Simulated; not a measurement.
# Fe$_{2}$Ni$_{3}$Ru: single-point calculation

- system: Fe$_{2}$Ni$_{3}$Ru (Cmmm, 6 atoms in the cell)
- method: DFT, PBEsol, plane waves, PAW, spin-polarised

The structure derives from a Materials Project entry. Some settings of this run were made unusual or wrong on purpose. Figures and captions count atoms from 1; the log counts them from 0 in places.

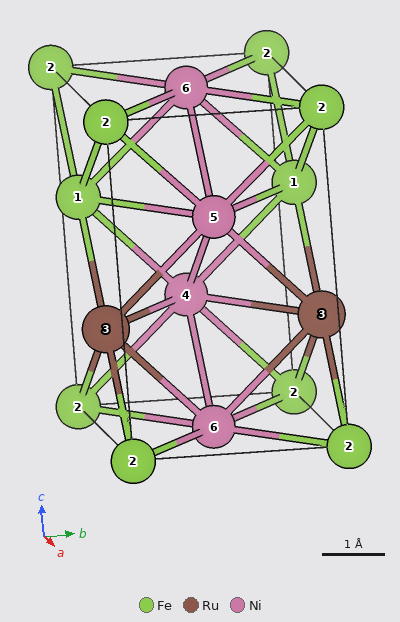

The input geometry (ball-and-stick view of the cell of the calculation, seen slightly off an axis; atoms are numbered from 1 in the order of the input).

Input:
```yaml
crystal:
  lattice:
    - [-2.4872911744, -2.4872911744, 0.0]
    - [0.0, 0.0, 3.6324853459]
    - [-2.4753600471, 4.9626512215, 0.0]
  atoms:
    - { symbol: Fe, position: [0.3345465008, 0.0, 0.6690930016], spin: 2.79 }
    - { symbol: Fe, position: [-0.0012131675, 0.0, -0.0024263349], spin: 2.79 }
    - { symbol: Ru, position: [0.6666666667, 0.0, 0.3333333333] }
    - { symbol: Ni, position: [0.1666666667, 0.5, 0.3333333333], spin: 0.5 }
    - { symbol: Ni, position: [0.8348351588, 0.5, 0.6696703176], spin: 0.5 }
    - { symbol: Ni, position: [0.4984981746, 0.5, -0.0030036509], spin: 0.5 }
basis:
  ecutwfc: 420
kpoints:
  mp_grid: { grid: [10, 10, 10] }
hamiltonian:
  xc: pbesol
scf:
  occupations: { method: gaussian, width: 0.1 }
  max_iter: 75
output:
  forces: true
  eigenvalues: true
  stress: true
magnetization:
  spin_polarized: true
  initial_magnetization: 15
```

Hardware: 1 thread of Arm Neoverse V2, 24 GiB of memory available, shared host.

Launch command:
```bash
dft run input.yaml --threads 1 --pin off --max-ram 2560MiB --backend cpu --events-out ev --progress --plain --runs-dir out
```

Log:
```
Warning: where an SCF of this run starts from atoms to list the orders of its open shells, Ru (site 2, from 0) starts with 3.00 μB on its 4d shell and 1.00 μB on its 5s shell, in the place of the 7.92 μB that the deck gives it: its open shells can hold no more by Hund's first rule. To start from spheres of the given moment, type scf.initial_density.shell_occupations: []
Engine: dft, aarch64-unknown-linux-gnu
Pseudopotentials: kind: paw
Pseudopotential: Fe, paw, valence charge 16, recommended cutoff 420 eV (normal), Fe.paw
Pseudopotential: Ru, paw, valence charge 16, recommended cutoff 420 eV (normal), Ru.paw
Pseudopotential: Ni, paw, valence charge 18, recommended cutoff 420 eV (normal), Ni.paw
Functional definition: PBEsol
  exchange = pbesol_x
  correlation = pbesol_c
Crystal: 6 atoms, lattice volume = 67.203 Å³
Basis set: ecut = 420 eV, 1301 PW (Γ), exchange–correlation on 48×50×80 points (8 copies of the dense FFT grid, shifted against one another)
Bands: 71, of which v1, the nominal top of the filled ones, is band 51 counted from 1 (50 counted from 0)
Symmetry: 8 space group operations
Space group: Cmmm (ITA 65), of the structure as read, at distance tolerance 4.1e-5 Å
Magnetic group: BNS 65.481 (UNI 579), of the structure as read, at distance tolerance 4.1e-5 Å
k-points: 186 of 1000
Non-local potential: Fe, projectors of the file, l = 0: 3, l = 1: 2, l = 2: 3, l = 3: 1
Non-local potential: Ru, projectors of the file, l = 0: 3, l = 1: 2, l = 2: 2, l = 3: 1
Non-local potential: Ni, projectors of the file, l = 0: 3, l = 1: 2, l = 2: 3, l = 3: 1
PAW form: soft (Blöchl's): semilocal exchange-correlation on the pseudo side does not see the compensation charge
PAW frozen core: Fe, regenerated for the run's functional, and the local potential with it (the file was generated under x = pbe(κ = 0.804, μ = 0.2195149727645171), c = pbe(β = 0.06672455060314922))
PAW frozen core: Ru, regenerated for the run's functional, and the local potential with it (the file was generated under x = pbe(κ = 0.804, μ = 0.2195149727645171), c = pbe(β = 0.06672455060314922))
PAW frozen core: Ni, regenerated for the run's functional, and the local potential with it (the file was generated under x = pbe(κ = 0.804, μ = 0.2195149727645171), c = pbe(β = 0.06672455060314922))
PAW one-centre angular grid: Fe, 590 points (default); XC on 64 Gauss nodes
PAW one-centre angular grid: Ru, 590 points (default); XC on 64 Gauss nodes
PAW one-centre angular grid: Ni, 590 points (default); XC on 64 Gauss nodes
Initial density: superposition of atomic densities (chi_scale 0.1, normalization cell)
Starting moments: Σ|m| = 15 μB on 6 of 6 sites
Initial wavefunctions: pseudopotential atomic-orbital guess
Functional: x = pbesol(κ = 0.804, μ = 0.12345679012345678), c = pbesol(β = 0.046)
SCF iter   1: F=—  HF=-32128.638385 eV  |F-HF|=—  |Δ(HF+E_count)|=         —  Δρ=1.06e-1 (↑1.06e-1 ↓8.03e-2)  dr2=9.83e0  dr2_m=2.73e0  M=7.123 μB ∫|m|=7.263 μB  β_m=0.30  ethr=3.10e-3  ⟨swp⟩=5.1  Hψ=83343  notcnv=0  defer=361
Mixer restart at iter 1: flushing history
preconditioner: auto → Kerker (q_TF=auto, 2.925 Å⁻¹)  [metal: Δε(μ)=0.001 eV  Ē_g=10.174 eV  σ=0.100 eV  W_gap=0.01  n_scr=26 (ndim 8)  ℏωp=33.3 eV  f_vac=0.000  D(μ)=7.10/eV (n_scr^D=104)]
spin=Collinear: Kerker preconditioning applied to the charge; magnetization (m = ρ↑ − ρ↓) channel mixes plain (no charge-response kernel on spin).
SCF iter   2: F=—  HF=-32125.777288 eV  |F-HF|=—  |Δ(HF+E_count)|=    2.86e0  Δρ=6.92e-2 (↑6.92e-2 ↓3.52e-2)  dr2=3.95e0  dr2_m=1.20e0  M=7.448 μB ∫|m|=7.635 μB  β_m=0.41  ethr=3.10e-3  ⟨swp⟩=2.1  Hψ=41339  notcnv=0  defer=3619
SCF iter   3: F=—  HF=-32127.394097 eV  |F-HF|=—  |Δ(HF+E_count)|=    1.62e0  Δρ=3.56e-2 (↑3.56e-2 ↓1.94e-2)  dr2=1.04e0  dr2_m=3.77e-1  M=7.455 μB ∫|m|=7.724 μB  β_m=0.57  ethr=3.10e-3  ⟨swp⟩=2.5  Hψ=35979  notcnv=0  defer=3620
SCF iter   4: F=—  HF=-32128.756851 eV  |F-HF|=—  |Δ(HF+E_count)|=    1.36e0  Δρ=2.51e-2 (↑1.78e-2 ↓2.51e-2)  dr2=8.43e-1  dr2_m=3.26e-2  M=7.155 μB ∫|m|=7.552 μB  β_m=0.53  ethr=1.02e-3  ⟨swp⟩=2.9  Hψ=44564  notcnv=0  defer=3669
SCF iter   5: F=—  HF=-32128.808065 eV  |F-HF|=—  |Δ(HF+E_count)|=   5.12e-2  Δρ=9.28e-3 (↑9.28e-3 ↓7.07e-3)  dr2=1.24e-1  dr2_m=7.49e-3  M=7.215 μB ∫|m|=7.643 μB  β_m=0.67  ethr=8.26e-4  ⟨swp⟩=2.5  Hψ=35004  notcnv=0  defer=3668
SCF iter   6: F=—  HF=-32128.853485 eV  |F-HF|=—  |Δ(HF+E_count)|=   4.54e-2  Δρ=4.01e-3 (↑1.17e-3 ↓4.01e-3)  dr2=7.78e-3  dr2_m=2.18e-3  M=7.167 μB ∫|m|=7.630 μB  β_m=0.84  ethr=1.22e-4  ⟨swp⟩=2.0  Hψ=44956  notcnv=0  defer=3718
SCF iter   7: F=—  HF=-32128.856188 eV  |F-HF|=—  |Δ(HF+E_count)|=   2.70e-3  Δρ=1.97e-3 (↑1.10e-3 ↓1.97e-3)  dr2=4.43e-3  dr2_m=2.85e-4  M=7.181 μB ∫|m|=7.652 μB  β_m=0.83  ethr=7.62e-6  ⟨swp⟩=2.0  Hψ=44685  notcnv=0  defer=3700
SCF iter   8: F=—  HF=-32128.856172 eV  |F-HF|=—  |Δ(HF+E_count)|=   1.65e-5  Δρ=1.77e-3 (↑9.97e-4 ↓1.77e-3)  dr2=3.44e-3  dr2_m=1.31e-4  M=7.166 μB ∫|m|=7.638 μB  β_m=0.60  ethr=4.34e-6  ⟨swp⟩=2.0  Hψ=43549  notcnv=0  defer=3716
SCF iter   9: F=—  HF=-32128.855648 eV  |F-HF|=—  |Δ(HF+E_count)|=   5.24e-4  Δρ=4.91e-4 (↑3.34e-4 ↓4.91e-4)  dr2=1.22e-4  dr2_m=5.05e-5  M=7.163 μB ∫|m|=7.636 μB  β_m=0.80  ethr=3.37e-6  ⟨swp⟩=2.0  Hψ=32339  notcnv=0  defer=3714
SCF iter  10: F=—  HF=-32128.855816 eV  |F-HF|=—  |Δ(HF+E_count)|=   1.68e-4  Δρ=3.16e-4 (↑1.54e-4 ↓3.16e-4)  dr2=9.01e-5  dr2_m=7.84e-6  M=7.154 μB ∫|m|=7.628 μB  β_m=0.79  ethr=1.19e-7  ⟨swp⟩=2.0  Hψ=34444  notcnv=0  defer=3714
SCF iter  11: F=—  HF=-32128.855801 eV  |F-HF|=—  |Δ(HF+E_count)|=   1.41e-5  Δρ=1.31e-4 (↑1.31e-4 ↓1.18e-4)  dr2=1.69e-5  dr2_m=1.94e-6  M=7.152 μB ∫|m|=7.626 μB  β_m=0.87  ethr=8.84e-8  ⟨swp⟩=2.0  Hψ=35001  notcnv=0  defer=3715
SCF iter  12: F=—  HF=-32128.855802 eV  |F-HF|=—  |Δ(HF+E_count)|=   9.19e-7  Δρ=8.40e-5 (↑4.24e-5 ↓8.40e-5)  dr2=7.10e-6  dr2_m=4.31e-7  M=7.151 μB ∫|m|=7.625 μB  β_m=0.93  ethr=1.66e-8  ⟨swp⟩=2.2  Hψ=35668  notcnv=0  defer=3715
SCF iter  13: F=—  HF=-32128.855802 eV  |F-HF|=—  |Δ(HF+E_count)|=   1.39e-7  Δρ=1.44e-5 (↑8.64e-6 ↓1.44e-5)  dr2=3.07e-7  dr2_m=9.55e-9  M=7.151 μB ∫|m|=7.624 μB  β_m=0.89  ethr=6.96e-9  ⟨swp⟩=1.4  Hψ=27082  notcnv=0  defer=3715
SCF iter  14: F=—  HF=-32128.855802 eV  |F-HF|=—  |Δ(HF+E_count)|=   2.46e-8  Δρ=7.09e-6 (↑2.20e-6 ↓7.09e-6)  dr2=4.20e-8  dr2_m=5.98e-9  M=7.151 μB ∫|m|=7.624 μB  β_m=0.94  ethr=3.01e-10  ⟨swp⟩=2.3  Hψ=39712  notcnv=0  defer=3715
SCF iter  15: F=-32128.855802 eV  HF=-32128.855802 eV  |F-HF|=2.09e-8  |Δ(HF+E_count)|=   1.51e-8  Δρ=3.14e-6 (↑2.74e-6 ↓3.14e-6)  dr2=1.61e-8  dr2_m=2.00e-10  M=7.151 μB ∫|m|=7.624 μB  ethr=4.12e-11  ⟨swp⟩=8.2  Hψ=125314  notcnv=0
SCF 1 converged in 15 iterations: F = -32128.855802 eV  dr2 = 1.61e-8
  greatest PAW one-centre occupation: 1.002 electrons in one spin orbital (limit 2), on the Fe atom at site 1 (counted from 0), in its partial waves of l = 1
```

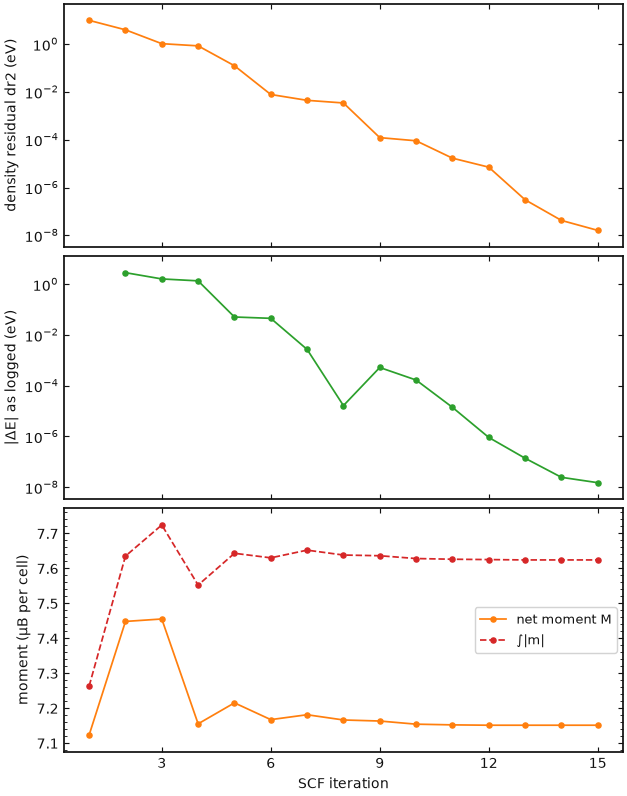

Convergence of the self-consistent field: density residual dr2, size of the energy change and magnetic moment against the SCF iteration. The residual falls at every step. The net moment goes from 7.1 to 7.2 μB per cell.

```
SCF converged after 15 iterations
Magnetization: 7.1511 μB (54.5756 up, 47.4244 down)
Absolute magnetization: 7.6264 μB (∫|ρ↑−ρ↓|, with the PAW one-centre terms)
Spin contamination: 0.2069 ħ² per cell (⟨S²⟩ above its minimum at these occupations)
Per-site moments (μB) at R_I (Å): [(2.508817827858635, 1.0169632287305421), (2.508817827858635, 1.0169632287305421), (0.5008421982426914, 1.028091402648957), (0.5519398314296478, 1.0289792283164307), (0.5815424395675661, 1.0152093869375554), (0.5815424395675661, 1.0152093869375554)]
Free energy (F): -32128.855802 eV
Harris-Foulkes:  -32128.855802 eV  (|F-HF|=2.09e-8)
Internal energy: -32128.818415 eV  (E = F + TS)
E sigma→0 (E₀):  -32128.837109 eV
Entropy (-TS):   -0.037387 eV (-6.231 meV/atom)
Fermi energy:    19.949006 eV
--- Per-component energies (eV) ---
  E_band       = -1261.318847
  E_kinetic    = 2065.401030
  E_local      = -15666.593314  (includes V_loc(G=0)·N_el)
  E_nonlocal   = 2691.459218
  E_hartree    = 6450.307853
  E_xc         = -679.113195
  E_vxc        = -872.140874  (∫ρ·V_xc dr)
  E_paw        = -10850.375429  (= ΣΔE_a)
  E_vpaw       = -2380.072300  (= ΣTr[D̂ρ^β])
  E_aug_tail   = 0.002970  (compensation charges beyond the density's cutoff)
  E_ewald      = -16141.111113
  E_core_change = 1.203566  (= ΣΔE_core)
  E_smearing   = -0.037387  (= −TS)
  E_closure    = 0.000000  (closes the sum)
  Σ components = -32128.855802   (vs F -32128.855802, Δ=0.00e0)
--- Forces (eV/Å), atoms counted from 1 ---
  atom   1  Fe    -0.00497200     0.00497200     0.00000000
  atom   2  Fe     0.00497200    -0.00497200    -0.00000000
  atom   3  Ru     0.00000000     0.00000000     0.00000000
  atom   4  Ni     0.00000000     0.00000000     0.00000000
  atom   5  Ni    -0.00516142     0.00516142    -0.00000000
  atom   6  Ni     0.00516142    -0.00516142     0.00000000
  max |Σ_I F_I| component: 2.60e-18 eV/Å
--- Stress (GPa, compression-positive) ---
       -0.025412      -0.053170       0.000000
       -0.053170      -0.025412       0.000000
        0.000000       0.000000      -0.023242
  P = ⅓ Tr σ = -0.0247 GPa (-0.247 kbar)
--- Band table (eV; the first three rows and the last of 372) ---
  k-point 0 ↑: bands = ["-83.5629", "-83.5470", "-83.5437", "-68.3462", "-68.3134", "-52.8310", "-44.1122", "-44.1113", "-44.1027", "-44.0983", "-44.0860", "-44.0849", "-44.0781", "-44.0234", "-44.0098", "-34.6077", "-34.5812", "-34.5336", "-34.5135", "-34.4109", "-34.3947", "-22.9063", "-22.8782", "-22.8531", "10.8149", "14.0850", "14.2785", "14.6844", "15.0217", "15.2120", "15.3776", "15.3998", "15.4464", "15.7018", "15.8057", "17.1134", "17.3166", "17.3334", "17.6191", "17.7140", "18.2630", "18.5232", "18.5323", "18.6780", "18.7430", "18.7887", "18.8251", "18.9001", "18.9592", "18.9921", "19.3419", "19.3745", "19.4016", "19.8331", "20.1905", "20.2019", "20.7833", "21.8532", "25.9786", "26.2034", "29.2696", "29.6491", "29.9956", "30.8216", "30.8905", "31.8279", "32.6251", "34.2765", "34.6415", "35.9403", "36.1513"]
  k-point 1 ↑: bands = ["-83.5627", "-83.5481", "-83.5428", "-68.3462", "-68.3134", "-52.8310", "-44.1163", "-44.1137", "-44.1025", "-44.0930", "-44.0866", "-44.0815", "-44.0778", "-44.0246", "-44.0108", "-34.6078", "-34.5812", "-34.5337", "-34.5134", "-34.4108", "-34.3947", "-22.9063", "-22.8782", "-22.8531", "10.8771", "14.0266", "14.2848", "14.5772", "15.0481", "15.1639", "15.3168", "15.3523", "15.4494", "15.8121", "15.9495", "17.1317", "17.2150", "17.3060", "17.3336", "18.1293", "18.2445", "18.2778", "18.4345", "18.5524", "18.5944", "18.6696", "18.8738", "18.9149", "19.0239", "19.3418", "19.3746", "19.4243", "19.5779", "19.8588", "19.9704", "20.3358", "20.7821", "22.1741", "25.1710", "27.0495", "29.2228", "29.3635", "29.6738", "30.8916", "31.3840", "31.8396", "32.7366", "34.0059", "34.2415", "35.2525", "35.6170"]
  k-point 2 ↑: bands = ["-83.5619", "-83.5502", "-83.5414", "-68.3462", "-68.3134", "-52.8310", "-44.1226", "-44.1186", "-44.1018", "-44.0881", "-44.0832", "-44.0770", "-44.0738", "-44.0282", "-44.0136", "-34.6078", "-34.5812", "-34.5340", "-34.5133", "-34.4105", "-34.3948", "-22.9065", "-22.8782", "-22.8531", "11.0619", "13.8001", "14.2692", "14.4077", "15.0991", "15.1268", "15.1908", "15.2148", "15.5385", "16.0185", "16.2357", "16.7908", "17.1977", "17.2254", "17.3845", "17.9561", "18.2547", "18.3372", "18.3648", "18.3743", "18.5894", "18.5899", "18.8331", "18.9355", "18.9533", "19.3414", "19.3750", "19.7054", "19.7143", "19.8686", "19.9144", "20.7790", "20.9299", "22.8598", "24.3140", "28.0235", "28.4219", "29.1168", "29.7398", "30.9077", "31.8255", "32.0691", "32.9525", "33.2214", "33.4120", "34.6803", "35.1506"]
  k-point 185 ↓: bands = ["-82.8362", "-82.7845", "-82.7845", "-65.4416", "-65.4415", "-52.4208", "-43.4384", "-43.4091", "-43.3775", "-43.3751", "-43.3744", "-43.3459", "-43.3363", "-43.2656", "-43.2487", "-31.7939", "-31.7925", "-31.6490", "-31.6482", "-31.6281", "-31.6264", "-22.4914", "-22.4794", "-22.4349", "14.5410", "14.8431", "15.0088", "15.7893", "15.7937", "16.0448", "17.2033", "17.3702", "17.3840", "17.5196", "17.8612", "17.9157", "18.0667", "18.1461", "18.2083", "18.4211", "18.4974", "18.5439", "18.6330", "18.6480", "18.9118", "19.0750", "19.3055", "19.7644", "19.9456", "20.1551", "20.4239", "20.5525", "21.2186", "21.3497", "21.7206", "21.7312", "22.0247", "22.0319", "22.5098", "22.7182", "27.6428", "28.0814", "28.4466", "29.1174", "31.8651", "33.2395", "33.4255", "34.8240", "38.6316", "39.2402", "39.2694"]
```

What the run reported:

| quantity | value |
| --- | --- |
| outcome | converged |
| space group (tolerance 0.01 Å) | Cmmm (65) |
| electrons treated | 102 |
| free energy | −32128.8558 eV |
| Fermi energy | 19.949 eV |
| gap on the k-point mesh | none (metallic) |
| net moment of the cell | 7.15 μB |
| integrated absolute moment | 7.63 μB |
| pressure | −0.02 GPa |
| largest force (length of the vector) | 0.007 eV/Å |
| wall time | 3.2 min |
| peak memory | 1.4 GiB |

Remarks:

This input holds a deliberate fault: an impossible spin (`magnetization`). The run converged; whether the setting changed the result can't be told without a sound run beside it.
